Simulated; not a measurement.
# Vibrational modes of Na₂S

Na₂S in the cubic space group Fm3̄m, with a = 6.547 Å. Drawn are two of the zone-centre modes. The arrows give direction and relative size of each atom's displacement. Modes computed with PBEsol by linear response (a plane-wave cutoff of 420 eV and 8 × 8 × 8 k-points).

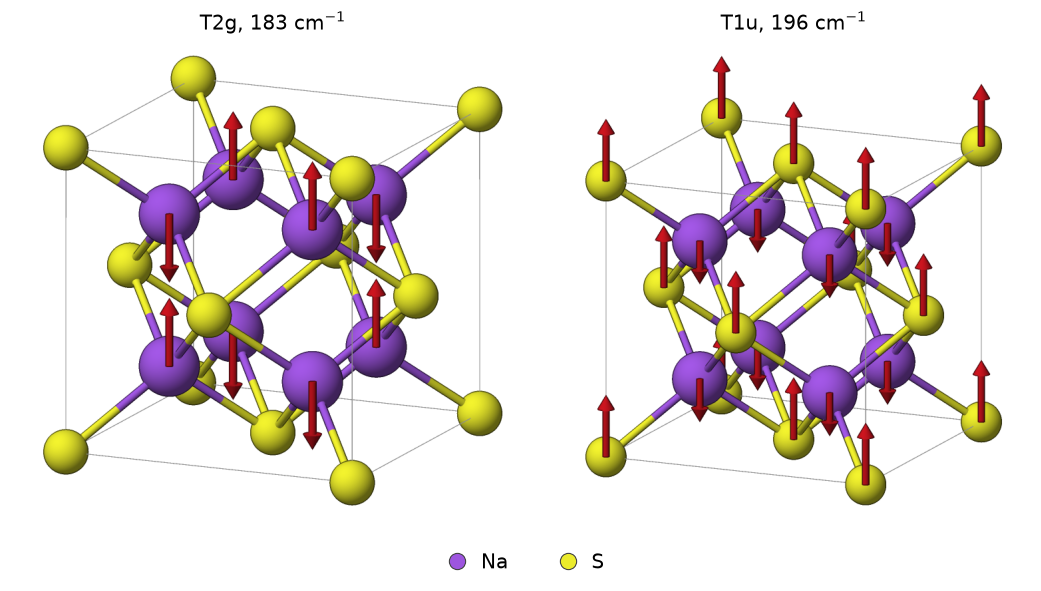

- The T2g mode at 183 cm⁻¹ is threefold, so the motion can also point elsewhere; in it the S atom stays at rest and the Na atoms move. It absorbs no infrared light.
- The T1u mode at 196 cm⁻¹ is threefold, so the motion can also point elsewhere; in it S has 59 % of the kinetic energy.
- For polar vibrations these are the transverse frequencies; the longitudinal partner, which the crystal's own electric field lifts, lies higher.

Measured cost: 21 s on 4 threads of Arm Neoverse V1, shared host (DFPT phonons, PBEsol, Na2S, 3 atoms, k-mesh 8×8×8, cutoff 420 eV).
